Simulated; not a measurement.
# PtS2: geometry relaxation (part 1 of 2)

PtS2 (slab, 6 atoms in the cell), computed with DFT PBE+D3(BJ), scalar-relativistic, plane waves, PAW, no spin polarisation.

The structure derives from an entry of the Crystallography Open Database. The input holds or restrains some coordinates. Forces given for the steps count only the free coordinates. Figures and captions count atoms from 1; the log counts them from 0 in places.

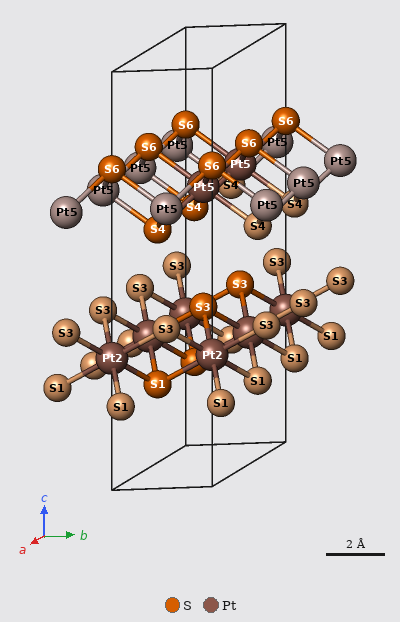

**Figure 1.** The starting structure (ball-and-stick view of the 2 × 1 repeat of the cell, with the vacuum cut short, seen slightly off an axis; neighbours outside the cell are drawn fainter; atoms are numbered from 1 in the order of the input). An atom can appear more than once, as a periodic image. Near neighbours in the periodic cell (some may lie outside the picture): S has 3 Pt at 2.39 Å; Pt has 6 S at 2.39 Å.

**Input**
```yaml
crystal:
  lattice:
    - [3.5414392908, 0.0, 0.0]
    - [-1.7707196454, 3.0669763918, 0.0]
    - [0.0, 0.0, 22.4671527902]
  atoms:
    - { symbol: S, position: [0.6666666667, 0.3333333333, 0.2002924021] }
    - { symbol: Pt, position: [0.0, 0.0, 0.2556508457] }
    - { symbol: S, position: [0.3333333333, 0.6666666667, 0.3106223184] }
    - { symbol: S, position: [0.6666666667, 1.3333333333, 0.4481715058] }
    - { symbol: Pt, position: [1.3333333333, 1.6666666667, 0.5031434021] }
    - { symbol: S, position: [1.0, 1.0, 0.5585010693] }
basis:
  ecutwfc: 420
kpoints:
  mp_grid: { grid: [9, 9, 1] }
hamiltonian:
  xc: pbe
  dispersion: d3bj
scf:
  occupations: { method: gaussian, width: 0.05 }
output:
  forces: true
  eigenvalues: true
relax:
  adjacent_minimum: "off"
  f_tol: 0.003
  max_steps: 20
  constraints: [{ site: 0 }, { sites: [1, 2, 3, 4, 5], fix: xy }]
efield:
  axis: 3
  dipole_correction: true
  ramp_width: 0.04
```

Machine: 1 thread of Intel Xeon (Sapphire Rapids), 32 GiB of memory available, shared host.

Launched with:
```bash
dft run input.yaml --threads 1 --pin off --max-ram 3072MiB --backend cpu --events-out ev --progress --plain --runs-dir out
```

**What the program printed**
```
Engine: dft, x86_64-unknown-linux-gnu
Pseudopotentials: kind: paw
Pseudopotential: S, paw, valence charge 6, recommended cutoff 420 eV (normal), S.paw
Pseudopotential: Pt, paw, valence charge 18, recommended cutoff 420 eV (normal), Pt.paw
Functional definition: PBE
  parameter kappa = 0.804
  parameter beta = 0.06672455060314922
  exchange = pbe_x(kappa = kappa, mu = beta*pi^2/3)
  correlation = pbe_c(beta = beta)
Crystal: 6 atoms, lattice volume = 244.027 Å³
Basis set: ecut = 420 eV, 4713 PW (Γ), exchange–correlation on 48×48×320 points (8 copies of the dense FFT grid, shifted against one another)
Bands: 36, of which v1, the nominal top of the filled ones, is band 30 counted from 1 (29 counted from 0)
Symmetry: 6 space group operations
Space group: P3m1 (ITA 156), of the structure as read, at distance tolerance 6.2e-5 Å
k-points: 12 of 81 (time reversal used)
Non-local potential: S, projectors of the file, l = 0: 2, l = 1: 2, l = 2: 2
Non-local potential: Pt, projectors of the file, l = 0: 3, l = 1: 2, l = 2: 2, l = 3: 1
PAW form: soft (Blöchl's): semilocal exchange-correlation on the pseudo side does not see the compensation charge
PAW one-centre angular grid: S, 110 points (default); XC on 64 Gauss nodes
PAW one-centre angular grid: Pt, 590 points (default); XC on 64 Gauss nodes
Initial density: superposition of atomic densities (neutral atoms: chi_scale 0, normalization atom), corrected by the library's trained network
Initial wavefunctions: pseudopotential atomic-orbital guess
Functional: x = pbe(κ = 0.804, μ = 0.2195149727645171), c = pbe(β = 0.06672455060314922)
SCF iter   1: F=—  HF=-28658.433279 eV  |F-HF|=—  |Δ(HF+E_count)|=         —  Δρ=1.89e-3  dr2=1.95e-2  ethr=1.77e-3  p=0.002 e·Å  D=1.39e-3 V/Å  ΔV_dip=-0.03 eV  dr2_dipole=1.59e-5  V_vac-E_F(+/−)=5.39/5.42 eV  ⟨swp⟩=9.3  Hψ=2176  notcnv=0
efield: sawtooth ramp at fractional position 0.8594 (placed from the atoms, in the widest stretch of the axis that holds none; the zero of the levels goes with the place), width 0.0400; the density the first Hamiltonian is built on has a dipole p = 0.002 e·Å; the dipole correction subtracts the counter field D = 1.39e-3 V/Å, which shifts the + side's vacuum level by -0.03 eV against the − side's; the planar-averaged density in the ramp window peaks in size at 1.6e-5 e/Å³
preconditioner: auto → Resta (q_TF=auto, 2.159 Å⁻¹)  ε∞=4.5  [insulator: Δε(μ)=1.341 eV  Ē_g=8.474 eV  σ=0.050 eV  W_gap=1.00  n_scr=44 (ndim 8)  ℏωp=15.8 eV  f_vac=0.508  D(μ)=0.00/eV (n_scr^D=0)  ε∞_Penn≈4.5  vacuum switching on, ρ_ref=5.2e-3 e/Å³]
SCF iter   2: F=—  HF=-28658.433999 eV  |F-HF|=—  |Δ(HF+E_count)|=   7.19e-4  Δρ=1.24e-3  dr2=8.69e-3  ethr=3.25e-5  p=0.003 e·Å  D=1.97e-3 V/Å  ΔV_dip=-0.04 eV  dr2_dipole=1.34e-5  V_vac-E_F(+/−)=5.39/5.44 eV  ⟨swp⟩=2.7  Hψ=846  notcnv=0  defer=12
SCF iter   3: F=—  HF=-28658.433628 eV  |F-HF|=—  |Δ(HF+E_count)|=   3.71e-4  Δρ=6.85e-4  dr2=2.01e-3  ethr=1.45e-5  p=0.003 e·Å  D=2.36e-3 V/Å  ΔV_dip=-0.05 eV  dr2_dipole=2.63e-6  V_vac-E_F(+/−)=5.34/5.39 eV  ⟨swp⟩=2.0  Hψ=466  notcnv=0  defer=12
SCF iter   4: F=—  HF=-28658.433713 eV  |F-HF|=—  |Δ(HF+E_count)|=   8.48e-5  Δρ=2.91e-4  dr2=4.08e-4  ethr=3.36e-6  p=0.004 e·Å  D=2.70e-3 V/Å  ΔV_dip=-0.06 eV  dr2_dipole=6.41e-7  V_vac-E_F(+/−)=5.31/5.37 eV  ⟨swp⟩=2.0  Hψ=548  notcnv=0  defer=12
SCF iter   5: F=—  HF=-28658.433737 eV  |F-HF|=—  |Δ(HF+E_count)|=   2.42e-5  Δρ=9.89e-5  dr2=3.61e-5  ethr=6.80e-7  p=0.004 e·Å  D=2.92e-3 V/Å  ΔV_dip=-0.07 eV  dr2_dipole=9.08e-9  V_vac-E_F(+/−)=5.30/5.36 eV  ⟨swp⟩=2.1  Hψ=591  notcnv=0  defer=12
SCF iter   6: F=—  HF=-28658.433745 eV  |F-HF|=—  |Δ(HF+E_count)|=   7.43e-6  Δρ=3.33e-5  dr2=7.81e-6  ethr=6.02e-8  p=0.004 e·Å  D=2.95e-3 V/Å  ΔV_dip=-0.07 eV  dr2_dipole=7.01e-9  V_vac-E_F(+/−)=5.29/5.36 eV  ⟨swp⟩=2.0  Hψ=659  notcnv=0  defer=12
SCF iter   7: F=—  HF=-28658.433745 eV  |F-HF|=—  |Δ(HF+E_count)|=   7.52e-7  Δρ=1.23e-5  dr2=7.65e-7  ethr=1.30e-8  p=0.004 e·Å  D=2.97e-3 V/Å  ΔV_dip=-0.07 eV  dr2_dipole=7.07e-10  V_vac-E_F(+/−)=5.29/5.35 eV  ⟨swp⟩=2.0  Hψ=580  notcnv=0  defer=12
iter 8 did not close the SCF: its close was put off until two iterations running show no level that it waits for move by more than its bar (scf_convergence_deferred on its scf_iter line)
SCF iter   8: F=-28658.433746 eV  HF=-28658.433746 eV  |F-HF|=4.73e-8  |Δ(HF+E_count)|=   2.81e-7  Δρ=4.02e-6  dr2=8.01e-8  ethr=3.75e-10  p=0.004 e·Å  D=2.96e-3 V/Å  ΔV_dip=-0.07 eV  dr2_dipole=1.08e-8  V_vac-E_F(+/−)=5.29/5.35 eV  ⟨swp⟩=11.6  Hψ=2111  notcnv=0
iter 9 did not close the SCF: its close was put off until two iterations running show no level that it waits for move by more than its bar (scf_convergence_deferred on its scf_iter line)
SCF iter   9: F=-28658.433746 eV  HF=-28658.433746 eV  |F-HF|=5.48e-8  |Δ(HF+E_count)|=   1.74e-8  Δρ=2.45e-6  dr2=4.94e-8  ethr=1.33e-10  p=0.004 e·Å  D=2.98e-3 V/Å  ΔV_dip=-0.07 eV  dr2_dipole=1.73e-8  V_vac-E_F(+/−)=5.29/5.35 eV  ⟨swp⟩=3.2  Hψ=1519  notcnv=0
SCF iter  10: F=-28658.433746 eV  HF=-28658.433746 eV  |F-HF|=2.82e-9  |Δ(HF+E_count)|=  3.75e-10  Δρ=1.22e-6  dr2=5.93e-9  ethr=8.23e-11  p=0.004 e·Å  D=2.97e-3 V/Å  ΔV_dip=-0.07 eV  dr2_dipole=1.41e-10  V_vac-E_F(+/−)=5.29/5.35 eV  ⟨swp⟩=2.3  Hψ=1198  notcnv=0
SCF 1 converged in 10 iterations: F = -28658.433746 eV  dr2 = 5.93e-9
  greatest PAW one-centre occupation: 1.000 electrons in one spin orbital (limit 2), on the Pt atom at site 1 (counted from 0), in its partial waves of l = 0
relax step   1: F+E_penalty+E_count = -28658.43374560 eV  Δ(F+E_penalty+E_count) = +0.000e0 eV  max|allowed force component| = 1.105e-1 eV/Å  Δτ_max = 0.0000 Å  (10 SCF iters, dr2 threshold 2.25e-7 eV, accepted)
Initial density: handed on by an earlier stage of this run
Initial wavefunctions: those handed on with the density
iter 1 solved again at ethr=3.86e-4 eV; its pass at ethr=3.10e-3 eV (dr2=2.31e-1 eV) is discarded
SCF iter   1: F=—  HF=-28658.461963 eV  |F-HF|=—  |Δ(HF+E_count)|=         —  Δρ=2.00e-2  dr2=2.25e-1  ethr=3.86e-4  p=0.004 e·Å  D=2.97e-3 V/Å  ΔV_dip=-0.07 eV  dr2_dipole=1.95e-4  V_vac-E_F(+/−)=5.23/5.30 eV  ⟨swp⟩=2.0  Hψ=1933  notcnv=0  defer=21
efield: sawtooth ramp at fractional position 0.8594 (handed on by an earlier solve), width 0.0400; the density the first Hamiltonian is built on has a dipole p = 0.004 e·Å; the dipole correction subtracts the counter field D = 2.97e-3 V/Å, which shifts the + side's vacuum level by -0.07 eV against the − side's; the planar-averaged density in the ramp window peaks in size at 3.2e-6 e/Å³
preconditioner: auto → Resta (q_TF=auto, 2.159 Å⁻¹)  ε∞=4.5  [insulator: Δε(μ)=1.245 eV  Ē_g=8.450 eV  σ=0.050 eV  W_gap=1.00  n_scr=44 (ndim 8)  ℏωp=15.8 eV  f_vac=0.516  D(μ)=0.00/eV (n_scr^D=0)  ε∞_Penn≈4.5  vacuum switching on, ρ_ref=5.2e-3 e/Å³]
SCF iter   2: F=—  HF=-28658.451940 eV  |F-HF|=—  |Δ(HF+E_count)|=   1.00e-2  Δρ=1.04e-2  dr2=6.21e-2  ethr=3.75e-4  p=0.001 e·Å  D=9.64e-4 V/Å  ΔV_dip=-0.02 eV  dr2_dipole=6.32e-4  V_vac-E_F(+/−)=5.31/5.33 eV  ⟨swp⟩=2.0  Hψ=572  notcnv=0  defer=23
SCF iter   3: F=—  HF=-28658.462945 eV  |F-HF|=—  |Δ(HF+E_count)|=   1.10e-2  Δρ=3.04e-3  dr2=8.16e-2  ethr=1.03e-4  p=0.013 e·Å  D=9.58e-3 V/Å  ΔV_dip=-0.22 eV  dr2_dipole=4.60e-3  V_vac-E_F(+/−)=5.10/5.32 eV  ⟨swp⟩=2.2  Hψ=705  notcnv=0  defer=23
SCF iter   4: F=—  HF=-28658.454806 eV  |F-HF|=—  |Δ(HF+E_count)|=   8.14e-3  Δρ=7.12e-4  dr2=2.29e-3  ethr=1.03e-4  p=0.005 e·Å  D=3.69e-3 V/Å  ΔV_dip=-0.08 eV  dr2_dipole=1.48e-4  V_vac-E_F(+/−)=5.25/5.33 eV  ⟨swp⟩=2.0  Hψ=572  notcnv=0  defer=23
SCF iter   5: F=—  HF=-28658.454676 eV  |F-HF|=—  |Δ(HF+E_count)|=   1.30e-4  Δρ=3.17e-4  dr2=3.18e-4  ethr=3.82e-6  p=0.006 e·Å  D=4.80e-3 V/Å  ΔV_dip=-0.11 eV  dr2_dipole=2.12e-5  V_vac-E_F(+/−)=5.23/5.34 eV  ⟨swp⟩=2.0  Hψ=632  notcnv=0  defer=23
SCF iter   6: F=—  HF=-28658.454748 eV  |F-HF|=—  |Δ(HF+E_count)|=   7.24e-5  Δρ=8.55e-5  dr2=5.18e-5  ethr=5.30e-7  p=0.006 e·Å  D=4.23e-3 V/Å  ΔV_dip=-0.09 eV  dr2_dipole=3.00e-6  V_vac-E_F(+/−)=5.23/5.33 eV  ⟨swp⟩=2.0  Hψ=650  notcnv=0  defer=24
SCF iter   7: F=—  HF=-28658.454751 eV  |F-HF|=—  |Δ(HF+E_count)|=   3.06e-6  Δρ=5.08e-5  dr2=1.74e-5  ethr=8.63e-8  p=0.006 e·Å  D=4.49e-3 V/Å  ΔV_dip=-0.10 eV  dr2_dipole=6.87e-6  V_vac-E_F(+/−)=5.23/5.33 eV  ⟨swp⟩=2.1  Hψ=554  notcnv=0  defer=24
SCF iter   8: F=—  HF=-28658.454753 eV  |F-HF|=—  |Δ(HF+E_count)|=   1.75e-6  Δρ=1.84e-5  dr2=1.37e-6  ethr=2.90e-8  p=0.006 e·Å  D=4.29e-3 V/Å  ΔV_dip=-0.10 eV  dr2_dipole=1.78e-7  V_vac-E_F(+/−)=5.23/5.33 eV  ⟨swp⟩=2.1  Hψ=567  notcnv=0  defer=24
SCF iter   9: F=-28658.454754 eV  HF=-28658.454754 eV  |F-HF|=2.50e-8  |Δ(HF+E_count)|=   7.63e-7  Δρ=6.84e-6  dr2=2.07e-7  ethr=1.27e-9  p=0.006 e·Å  D=4.24e-3 V/Å  ΔV_dip=-0.10 eV  dr2_dipole=1.11e-8  V_vac-E_F(+/−)=5.23/5.33 eV  ⟨swp⟩=11.7  Hψ=2056  notcnv=0
SCF 2 converged in 9 iterations: F = -28658.454754 eV  dr2 = 2.07e-7
  greatest PAW one-centre occupation: 1.000 electrons in one spin orbital (limit 2), on the Pt atom at site 4 (counted from 0), in its partial waves of l = 0
relax step   2: F+E_penalty+E_count = -28658.45475361 eV  Δ(F+E_penalty+E_count) = -2.101e-2 eV  max|allowed force component| = 8.252e-2 eV/Å  Δτ_max = 0.1904 Å  (9 SCF iters, dr2 threshold 7.63e-7 eV, accepted)
iter 1 solved again at ethr=4.22e-4 eV; its pass at ethr=3.10e-3 eV (dr2=2.53e-1 eV) is discarded
SCF iter   1: F=—  HF=-28658.472622 eV  |F-HF|=—  |Δ(HF+E_count)|=         —  Δρ=2.08e-2  dr2=2.45e-1  ethr=4.22e-4  p=0.006 e·Å  D=4.24e-3 V/Å  ΔV_dip=-0.10 eV  dr2_dipole=2.82e-4  V_vac-E_F(+/−)=5.15/5.25 eV  ⟨swp⟩=2.0  Hψ=1941  notcnv=0  defer=18
efield: sawtooth ramp at fractional position 0.8594 (handed on by an earlier solve), width 0.0400; the density the first Hamiltonian is built on has a dipole p = 0.006 e·Å; the dipole correction subtracts the counter field D = 4.24e-3 V/Å, which shifts the + side's vacuum level by -0.10 eV against the − side's; the planar-averaged density in the ramp window peaks in size at 1.4e-6 e/Å³
preconditioner: auto → Resta (q_TF=auto, 2.159 Å⁻¹)  ε∞=4.5  [insulator: Δε(μ)=1.138 eV  Ē_g=8.478 eV  σ=0.050 eV  W_gap=1.00  n_scr=44 (ndim 8)  ℏωp=15.8 eV  f_vac=0.524  D(μ)=0.00/eV (n_scr^D=0)  ε∞_Penn≈4.5  vacuum switching on, ρ_ref=5.2e-3 e/Å³]
SCF iter   2: F=—  HF=-28658.462707 eV  |F-HF|=—  |Δ(HF+E_count)|=   9.91e-3  Δρ=1.08e-2  dr2=6.75e-2  ethr=4.09e-4  p=0.002 e·Å  D=1.84e-3 V/Å  ΔV_dip=-0.04 eV  dr2_dipole=7.96e-4  V_vac-E_F(+/−)=5.24/5.28 eV  ⟨swp⟩=2.0  Hψ=578  notcnv=0  defer=18
SCF iter   3: F=—  HF=-28658.472942 eV  |F-HF|=—  |Δ(HF+E_count)|=   1.02e-2  Δρ=3.18e-3  dr2=7.15e-2  ethr=1.12e-4  p=0.014 e·Å  D=1.07e-2 V/Å  ΔV_dip=-0.24 eV  dr2_dipole=4.99e-3  V_vac-E_F(+/−)=5.04/5.28 eV  ⟨swp⟩=2.2  Hψ=695  notcnv=0  defer=24
SCF iter   4: F=—  HF=-28658.466115 eV  |F-HF|=—  |Δ(HF+E_count)|=   6.83e-3  Δρ=7.71e-4  dr2=2.97e-3  ethr=1.12e-4  p=0.006 e·Å  D=4.38e-3 V/Å  ΔV_dip=-0.10 eV  dr2_dipole=3.23e-4  V_vac-E_F(+/−)=5.18/5.28 eV  ⟨swp⟩=2.0  Hψ=561  notcnv=0  defer=24
SCF iter   5: F=—  HF=-28658.465917 eV  |F-HF|=—  |Δ(HF+E_count)|=   1.98e-4  Δρ=3.28e-4  dr2=3.59e-4  ethr=4.96e-6  p=0.008 e·Å  D=6.02e-3 V/Å  ΔV_dip=-0.14 eV  dr2_dipole=4.41e-5  V_vac-E_F(+/−)=5.16/5.29 eV  ⟨swp⟩=2.0  Hψ=649  notcnv=0  defer=24
SCF iter   6: F=—  HF=-28658.466003 eV  |F-HF|=—  |Δ(HF+E_count)|=   8.61e-5  Δρ=1.17e-4  dr2=1.24e-4  ethr=5.98e-7  p=0.007 e·Å  D=5.17e-3 V/Å  ΔV_dip=-0.12 eV  dr2_dipole=1.59e-5  V_vac-E_F(+/−)=5.16/5.28 eV  ⟨swp⟩=2.0  Hψ=630  notcnv=0  defer=24
SCF iter   7: F=—  HF=-28658.465997 eV  |F-HF|=—  |Δ(HF+E_count)|=   5.81e-6  Δρ=5.72e-5  dr2=9.04e-6  ethr=2.07e-7  p=0.007 e·Å  D=5.53e-3 V/Å  ΔV_dip=-0.12 eV  dr2_dipole=1.71e-6  V_vac-E_F(+/−)=5.16/5.28 eV  ⟨swp⟩=1.9  Hψ=471  notcnv=0  defer=24
SCF iter   8: F=—  HF=-28658.466002 eV  |F-HF|=—  |Δ(HF+E_count)|=   5.20e-6  Δρ=2.00e-5  dr2=1.44e-6  ethr=1.51e-8  p=0.007 e·Å  D=5.37e-3 V/Å  ΔV_dip=-0.12 eV  dr2_dipole=9.37e-9  V_vac-E_F(+/−)=5.16/5.28 eV  ⟨swp⟩=2.0  Hψ=666  notcnv=0  defer=24
SCF iter   9: F=-28658.466003 eV  HF=-28658.466003 eV  |F-HF|=1.24e-7  |Δ(HF+E_count)|=   4.88e-7  Δρ=8.77e-6  dr2=3.22e-7  ethr=7.09e-10  p=0.007 e·Å  D=5.36e-3 V/Å  ΔV_dip=-0.12 eV  dr2_dipole=1.90e-11  V_vac-E_F(+/−)=5.16/5.28 eV  ⟨swp⟩=11.9  Hψ=2120  notcnv=0
SCF 3 converged in 9 iterations: F = -28658.466003 eV  dr2 = 3.22e-7
relax step   3: F+E_penalty+E_count = -28658.46600265 eV  Δ(F+E_penalty+E_count) = -1.125e-2 eV  max|allowed force component| = 8.062e-2 eV/Å  Δτ_max = 0.1947 Å  (9 SCF iters, dr2 threshold 4.26e-7 eV, accepted)
SCF iter   1: F=—  HF=-28658.468341 eV  |F-HF|=—  |Δ(HF+E_count)|=         —  Δρ=5.82e-3  dr2=1.80e-2  ethr=2.91e-4  p=0.007 e·Å  D=5.36e-3 V/Å  ΔV_dip=-0.12 eV  dr2_dipole=7.12e-5  V_vac-E_F(+/−)=5.14/5.26 eV  ⟨swp⟩=3.8  Hψ=1017  notcnv=0  defer=24
efield: sawtooth ramp at fractional position 0.8594 (handed on by an earlier solve), width 0.0400; the density the first Hamiltonian is built on has a dipole p = 0.007 e·Å; the dipole correction subtracts the counter field D = 5.36e-3 V/Å, which shifts the + side's vacuum level by -0.12 eV against the − side's; the planar-averaged density in the ramp window peaks in size at 2.4e-6 e/Å³
preconditioner: auto → Resta (q_TF=auto, 2.159 Å⁻¹)  ε∞=4.4  [insulator: Δε(μ)=1.106 eV  Ē_g=8.501 eV  σ=0.050 eV  W_gap=1.00  n_scr=44 (ndim 8)  ℏωp=15.8 eV  f_vac=0.525  D(μ)=0.00/eV (n_scr^D=0)  ε∞_Penn≈4.4  vacuum switching on, ρ_ref=5.2e-3 e/Å³]
SCF iter   2: F=—  HF=-28658.466890 eV  |F-HF|=—  |Δ(HF+E_count)|=   1.45e-3  Δρ=3.09e-3  dr2=5.25e-3  ethr=2.99e-5  p=0.006 e·Å  D=4.23e-3 V/Å  ΔV_dip=-0.10 eV  dr2_dipole=1.72e-4  V_vac-E_F(+/−)=5.17/5.26 eV  ⟨swp⟩=2.0  Hψ=701  notcnv=0  defer=24
SCF iter   3: F=—  HF=-28658.467803 eV  |F-HF|=—  |Δ(HF+E_count)|=   9.13e-4  Δρ=8.50e-4  dr2=8.43e-3  ethr=8.74e-6  p=0.012 e·Å  D=8.66e-3 V/Å  ΔV_dip=-0.19 eV  dr2_dipole=1.87e-3  V_vac-E_F(+/−)=5.09/5.28 eV  ⟨swp⟩=2.0  Hψ=694  notcnv=0  defer=24
SCF iter   4: F=—  HF=-28658.466990 eV  |F-HF|=—  |Δ(HF+E_count)|=   8.13e-4  Δρ=1.89e-4  dr2=1.28e-4  ethr=8.74e-6  p=0.007 e·Å  D=5.30e-3 V/Å  ΔV_dip=-0.12 eV  dr2_dipole=2.17e-5  V_vac-E_F(+/−)=5.15/5.27 eV  ⟨swp⟩=2.0  Hψ=514  notcnv=0  defer=24
SCF iter   5: F=—  HF=-28658.466948 eV  |F-HF|=—  |Δ(HF+E_count)|=   4.18e-5  Δρ=9.54e-5  dr2=4.35e-5  ethr=2.13e-7  p=0.008 e·Å  D=5.75e-3 V/Å  ΔV_dip=-0.13 eV  dr2_dipole=5.81e-6  V_vac-E_F(+/−)=5.14/5.27 eV  ⟨swp⟩=2.0  Hψ=653  notcnv=0  defer=24
SCF iter   6: F=—  HF=-28658.466946 eV  |F-HF|=—  |Δ(HF+E_count)|=   1.95e-6  Δρ=4.21e-5  dr2=1.07e-5  ethr=7.25e-8  p=0.007 e·Å  D=5.52e-3 V/Å  ΔV_dip=-0.12 eV  dr2_dipole=5.72e-8  V_vac-E_F(+/−)=5.14/5.27 eV  ⟨swp⟩=2.3  Hψ=553  notcnv=0  defer=24
SCF iter   7: F=-28658.466945 eV  HF=-28658.466945 eV  |F-HF|=1.39e-7  |Δ(HF+E_count)|=   8.73e-7  Δρ=1.67e-5  dr2=8.44e-7  ethr=6.04e-9  p=0.007 e·Å  D=5.56e-3 V/Å  ΔV_dip=-0.12 eV  dr2_dipole=1.15e-7  V_vac-E_F(+/−)=5.14/5.27 eV  ⟨swp⟩=13.0  Hψ=2132  notcnv=0
SCF 4 converged in 7 iterations: F = -28658.466945 eV  dr2 = 8.44e-7
relax step   4: F+E_penalty+E_count = -28658.46694494 eV  Δ(F+E_penalty+E_count) = -9.423e-4 eV  max|allowed force component| = 1.029e-2 eV/Å  Δτ_max = 0.0529 Å  (7 SCF iters, dr2 threshold 3.63e-6 eV, accepted)
iter 1 solved again at ethr=1.42e-9 eV; its pass at ethr=3.10e-3 eV (dr2=8.55e-7 eV) is discarded
```

Timing: the PBE+D3(BJ) relaxation behind this (6 atoms in its input) took 29 s (wall time) on one thread of Intel Xeon Platinum 8488C (Sapphire Rapids). The machine was shared, so the time is rough. The program was a development build.
